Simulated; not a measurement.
# Run report: TaN, single-point calculation

TaN (2 atoms in the cell), computed with DFT PBE, scalar-relativistic, plane waves, PAW, spin-polarised.

The structure derives from an entry of the Crystallography Open Database. It belongs to a series of runs on one base structure; here: bands on a fine mesh, Fermi surface. Figures and captions count atoms from 1; the log counts them from 0 in places.

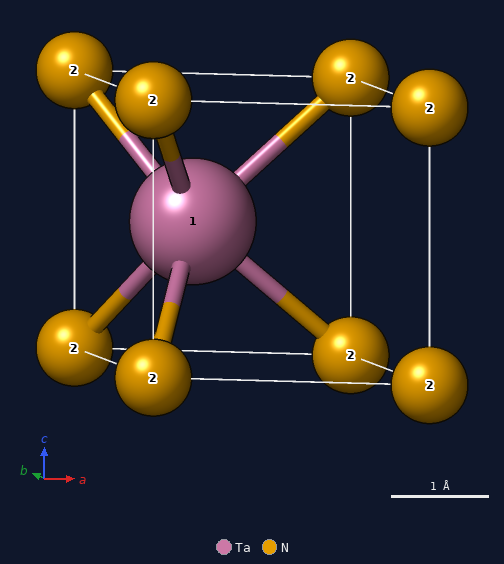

*The input geometry (ball-and-stick view of the cell of the calculation, seen slightly off an axis; atoms are numbered from 1 in the order of the input). An atom can appear more than once, as a periodic image.*

Near neighbours in the periodic cell (some may lie outside the picture): Ta has 6 N at 2.23 Å and 8 Ta at 2.88 to 2.94 Å; N has 6 Ta at 2.23 Å.

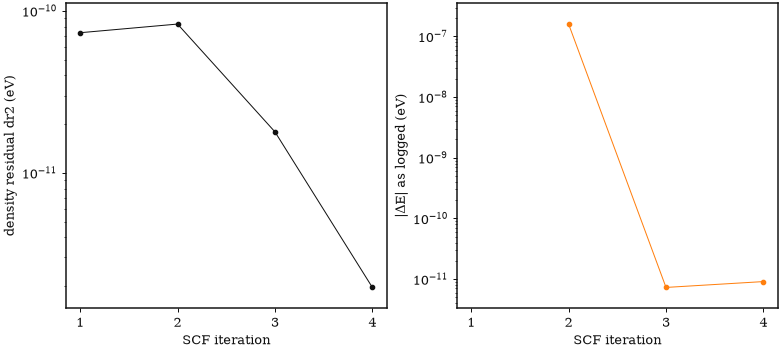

*Convergence of the self-consistent field: density residual dr2 and size of the energy change against the SCF iteration.*

The residual falls almost steadily, with no more than small rises.

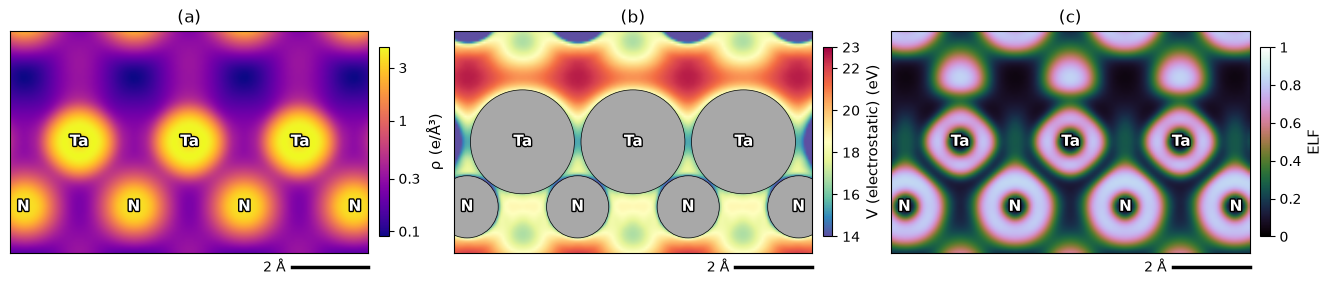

*(a) valence pseudo-density; (b) electrostatic potential (local pseudopotential plus Hartree) felt by an electron; (c) ELF on the (110) plane of the conventional cell. Grey discs, where drawn, cover atomic cores.*

Ta–N (2.23 Å): the density is about 0.54 e/Å³ at the midpoint; the ELF is about 0.20 at the midpoint; a polar contact without a shared pair, in a metal. Ta–Ta (2.88 Å): ρ is about 0.29 e/Å³ halfway; the ELF is about 0.25 at the midpoint; no localised pair between them. Away from the nuclei the density in this plane falls to 0.09 e/Å³ at its lowest. The strong features right at Ta lie inside the PAW spheres (semicore, d or f shells) and say nothing about bonding. Outside the cores the potential energy rises away from the atoms and is highest about 1.7 Å from the nearest atoms; outside the discs it spans about 9 eV, and its zero is arbitrary. In a PAW calculation such maps are meaningful between the atoms, not at the nuclei.

The input that produced these results follows, with the program's output.

Input file
```yaml
crystal:
  lattice:
    - [2.9380011098, 0.0, 0.0]
    - [-1.4690005549, 2.5443835975, 0.0]
    - [0.0, 0.0, 2.8830022093]
  atoms:
    - { symbol: Ta, position: [0.3333333333, 0.6666666667, 0.5], spin: 0.05 }
    - { symbol: "N", position: [0.0, 0.0, 0.0] }
basis:
  ecutwfc: 420
  ecutrho_ratio: 4
kpoints:
  mp_grid: { grid: [14, 14, 12] }
hamiltonian:
  xc: pbe
scf:
  occupations: { method: gaussian, width: 0.05 }
  lower_state_search: "off"
output:
  forces: true
  stress: true
  eigenvalues: true
  populations: true
  eigenstates:
    nscf_kmesh: { grid: [24, 24, 20] }
    de_dk: true
    e_range: [-2.5, 2.5]
  write_density: true
  write_potential: true
  elf: true
  volumetric_format: npy
magnetization:
  spin_polarized: true
checkpoint:
  read: start.run
  write: ck
  compress: false
  write_wavefunctions: false
  write_every: 100000
```

Command:
```bash
dft run input.yaml --threads 4 --pin off --max-ram 9216MiB --backend cpu --events-out ev --progress --plain --runs-dir out
```

The program's output
```
Warning: checkpoint.read: spin seed differs: saved 3a86ac3deae6…, current 3af5e6871fa9…; the loaded state replaces the seed-built initial guess (but the starting_ns of a DFT+U solve that opens without the state's occupation matrices), so the run may converge into the producing seed's basin, or, where the symmetry group that follows from this deck's starting moments and starting_ns does not hold the saved magnetisation, lose that magnetisation at its first build. Where atoms have moved since the state was saved, this difference can also decide whether moments are moved with them. A self-consistent run of this deck without the state starts from its starting moments and, under a DFT+U term, its starting_ns
Engine: dft, x86_64-unknown-linux-gnu
Pseudopotentials: kind: paw
Pseudopotential: Ta, paw, valence charge 13, recommended cutoff 420 eV (normal), Ta.paw
Pseudopotential: N, paw, valence charge 5, recommended cutoff 420 eV (normal), N.paw
Functional definition: PBE
  parameter kappa = 0.804
  parameter beta = 0.06672455060314922
  exchange = pbe_x(kappa = kappa, mu = beta*pi^2/3)
  correlation = pbe_c(beta = beta)
Crystal: 2 atoms, lattice volume = 21.552 Å³
Basis set: ecut = 420 eV, 405 PW (Γ), exchange–correlation on 40×40×40 points (8 copies of the dense FFT grid, shifted against one another)
Bands: 14, of which v1, the nominal top of the filled ones, is band 9 counted from 1 (8 counted from 0)
Symmetry: 12 space group operations
Space group: P-6m2 (ITA 187), of the structure as read, at distance tolerance 2.8e-5 Å
Magnetic group: BNS 187.209 (UNI 1439), of the structure as read, at distance tolerance 2.8e-5 Å
k-points: 168 of 2352 (time reversal used)
Non-local potential: Ta, projectors of the file, l = 0: 3, l = 1: 2, l = 2: 2, l = 3: 1
Non-local potential: N, projectors of the file, l = 0: 2, l = 1: 2, l = 2: 1
PAW form: soft (Blöchl's): semilocal exchange-correlation on the pseudo side does not see the compensation charge
PAW one-centre angular grid: Ta, 590 points (default); XC on 64 Gauss nodes
PAW one-centre angular grid: N, 110 points (default); XC on 64 Gauss nodes
Initial density: read from a saved state, or passed on in memory by an earlier SCF of this step, an earlier step, the calling program or the single point that the run made first
Stability of the state it starts from, as read at its close in the collinear treatment: not read negative (Ritz values of 1 − χ₀K, real part plus size of imaginary part, from 0.68 to 0.76, by its mixing steps under the symmetry group of the SCF that read it); its run was given moments
Starting moments: Σ|m| = 0.05 μB on 1 of 2 sites; this step starts from the density that it was given
Initial wavefunctions: pseudopotential atomic-orbital guess
Functional: x = pbe(κ = 0.804, μ = 0.2195149727645171), c = pbe(β = 0.06672455060314922)
iter 1 solved again at ethr=6.89e-8 eV; its pass at ethr=3.10e-3 eV (dr2=1.24e-5 eV) is discarded
SCF iter   1: F=—  HF=-10318.525258 eV  |F-HF|=—  |Δ(HF+E_count)|=         —  Δρ=3.19e-7 (↑2.76e-7 ↓3.19e-7)  dr2=7.33e-11  dr2_m=8.63e-13  M=-0.000 μB ∫|m|=0.000 μB  β_m=0.30  ethr=6.89e-8  ⟨swp⟩=3.5  Hψ=38034  notcnv=0
eigensolver tolerance schedule: the retry pair's looser diagonalisation over-reported the residual by 169385.85 of it (diagonalisation noise at an unbounded share of the residual, at the tolerance the schedule requests for it); recorded, not acted on — ethr = c·dr2/N_el stays at c = 1.0e-1
preconditioner: auto → none  [insulator: Δε(μ)=0.123 eV  Ē_g=11.976 eV  σ=0.050 eV  W_gap=0.75  n_scr=8 (ndim 8)  ℏωp=25.3 eV  f_vac=0.000  D(μ)=0.03/eV (n_scr^D=0)  ε∞_Penn≈5.5]
SCF iter   2: F=—  HF=-10318.525258 eV  |F-HF|=—  |Δ(HF+E_count)|=   1.60e-7  Δρ=3.16e-7 (↑3.16e-7 ↓2.72e-7)  dr2=8.29e-11  dr2_m=5.23e-13  M=-0.000 μB ∫|m|=0.000 μB  β_m=0.30  ethr=1.00e-12  ⟨swp⟩=3.6  Hψ=10107  notcnv=0
SCF iter   3: F=—  HF=-10318.525258 eV  |F-HF|=—  |Δ(HF+E_count)|=  7.28e-12  Δρ=1.62e-7 (↑1.62e-7 ↓1.20e-7)  dr2=1.79e-11  dr2_m=4.18e-13  M=-0.000 μB ∫|m|=0.000 μB  β_m=0.54  ethr=1.00e-12  ⟨swp⟩=1.0  Hψ=4704  notcnv=0
SCF iter   4: F=-10318.525258 eV  HF=-10318.525258 eV  |F-HF|=0.00e0  |Δ(HF+E_count)|=  9.09e-12  Δρ=6.53e-8 (↑6.53e-8 ↓4.09e-8)  dr2=1.96e-12  dr2_m=1.49e-13  M=-0.000 μB ∫|m|=0.000 μB  ethr=1.00e-12  ⟨swp⟩=5.7  Hψ=18245  notcnv=0
WARN: the starting moments were not kept: the SCF closed with an absolute magnetisation of 3.0e-7 μB, where they sum to 0.05 μB in size (1 site). That is at most 0.1 of that sum. Measured as dr2_m measures the in/out step, that magnetisation stands 2.6e-14 eV from none, at or under the dr2_threshold of 1.0e-11 eV: it is no larger than a step whose dr2_m would equal this threshold. The system may hold no moment; this SCF shows only that its start led to no more than that. This SCF took its magnetisation from a saved state (the deck's checkpoint.read, a session's seed or a resume), or from the single point or search that the run made first, and not from the starting moments. Where the run's atoms have moved since that state, how it is taken is a key of its own (checkpoint.density_extrapolation: follow_atoms, where typed, takes the whole of its magnetisation to them with its atoms, but for some exceptions; the density_extrapolation keyword of a session's seed is the same key). To be rid of a resumed run's state, run its deck in a fresh run directory. To be rid of the state of a single point that the run made first, give starting moments in the input or, where a deck that gives them still makes one, type scf.lower_state_search: off. To try another start, run it without that state.
SCF 1 converged in 4 iterations: F = -10318.525258 eV  dr2 = 1.96e-12
  greatest PAW one-centre occupation: 0.999 electrons in one spin orbital (limit 2), on the Ta atom at site 0 (counted from 0), in its partial waves of l = 0
NSCF: frozen V_eff on 671 k-points
SCF converged after 4 iterations
Magnetization: -0.0000 μB (9.0000 up, 9.0000 down)
Absolute magnetization: 0.0000 μB (∫|ρ↑−ρ↓|, with the PAW one-centre terms)
Spin contamination: 0.0000 ħ² per cell (⟨S²⟩ above its minimum at these occupations)
Per-site moments (μB) at R_I (Å): [(4.1291890737758115e-8, 0.9182373176421629), (-8.148915910424722e-8, 0.9182373176421629)]
Free energy (F): -10318.525258 eV
Harris-Foulkes:  -10318.525258 eV  (|F-HF|=0.00e0)
Internal energy: -10318.525217 eV  (E = F + TS)
E sigma→0 (E₀):  -10318.525237 eV
Entropy (-TS):   -0.000041 eV (-0.021 meV/atom)
Fermi energy:    20.244644 eV
--- Per-component energies (eV) ---
  E_band       = -52.013283
  E_kinetic    = 499.831581
  E_local      = -603.129862  (includes V_loc(G=0)·N_el)
  E_nonlocal   = 59.777566
  E_hartree    = 203.435092
  E_xc         = -280.130989
  E_vxc        = -282.610929  (∫ρ·V_xc dr)
  E_paw        = -8524.286514  (= ΣΔE_a)
  E_vpaw       = -132.752032  (= ΣTr[D̂ρ^β])
  E_aug_tail   = 0.000201  (compensation charges beyond the density's cutoff)
  E_ewald      = -1674.022291
  E_smearing   = -0.000041  (= −TS)
  E_closure    = 0.000000  (closes the sum)
  Σ components = -10318.525258   (vs F -10318.525258, Δ=0.00e0)
--- Forces (eV/Å), atoms counted from 1 ---
  atom   1  Ta     0.00000000     0.00000000     0.00000000
  atom   2  N      0.00000000     0.00000000     0.00000000
  max |Σ_I F_I| component: 5.18e-16 eV/Å
--- Stress (GPa, compression-positive) ---
        4.303533       0.000000      -0.000000
        0.000000       4.303533      -0.000000
       -0.000000      -0.000000       5.449118
  P = ⅓ Tr σ = 4.6854 GPa (46.854 kbar)
--- Band table (eV; the first three rows and the last of 336) ---
  k-point 0 ↑: bands = ["-48.2018", "-14.5477", "-14.2882", "-14.2882", "2.4824", "15.6725", "15.6725", "16.0414", "17.3052", "22.4413", "23.8200", "23.8200", "24.2609", "24.2609"]
  k-point 1 ↑: bands = ["-48.1984", "-14.6144", "-14.2828", "-14.2828", "2.6252", "15.4991", "15.7296", "15.7296", "17.7578", "22.6971", "22.9558", "22.9558", "24.8709", "24.8709"]
  k-point 2 ↑: bands = ["-48.1891", "-14.7930", "-14.2682", "-14.2682", "3.0274", "14.4397", "15.8876", "15.8876", "18.6825", "21.9132", "21.9132", "23.3488", "25.1537", "25.1537"]
  k-point 167 ↓: bands = ["-48.0682", "-15.1779", "-14.9438", "-14.7847", "4.5016", "12.0836", "13.6513", "16.3012", "19.8304", "24.6778", "25.3492", "26.9041", "27.7728", "29.6678"]
--- Löwdin populations: 2 sites ---
  site symbol       q [e]    m [muB]
     0     Ta     12.2278     0.0000
     1      N      5.6846    -0.0000
  spilling = 0.004870 (of n_electrons = 18.000000)
--- Fermi surface from the table of eigenstates, both spin states counted (twice the sheets' area in a run without spin) ---
  How far the three rows differ hints at the mesh's error and does not bound it.
  reading                E - E_F (eV)   area (Å⁻²)  resistivity times mean free path along x, y, z (Ω·m²), under one mean free path over the surface
  by tetrahedra               -0.0048        1.092  2.3709e-14  2.3709e-14  4.3891e-14
  by the states' slopes  not read: the table lacks a row of a band that the level cuts (widen output.eigenstates.e_range, raise output.eigenstates.top_band)
  on every second point  not read: on its mesh, or on one of the eight of every second point, the electrons fill whole bands (an insulator's do; a metal wants a denser output.eigenstates.nscf_kmesh)
```

File populations.tsv
```
# site	symbol	l	j	q_up	q_dn
# orbitals = lowdin
# n_electrons = 18.000000
# spilling = 0.004870
0	Ta	0_5S	-	0.974098	0.974098
0	Ta	0_6S	-	0.270723	0.270723
0	Ta	1_5P	-	2.991823	2.991823
0	Ta	2_5D	-	1.877239	1.877239
1	N	0_2S	-	0.742118	0.742118
1	N	1_2P	-	2.100173	2.100173
```

Key numbers

- outcome: converged
- space group (tolerance 0.01 Å): P-6m2 (187)
- electrons treated: 18
- free energy: −10318.5253 eV
- Fermi energy: 20.245 eV
- gap on the k-point mesh: none (metallic)
- net moment of the cell: 0.00 μB
- integrated absolute moment: 0.00 μB
- pressure: 4.69 GPa
- largest force (length of the vector): under 0.001 eV/Å
- hardware: 4 threads of AMD EPYC (Zen 5), 32 GiB of memory available, shared host
- wall time: 3.5 s (CPU time 13 s)
- peak memory: 0.56 GiB

Warnings of the run: some starting moments were not kept; the state was not tested for a lower one. Spin–orbit coupling is left out, which matters for Ta.
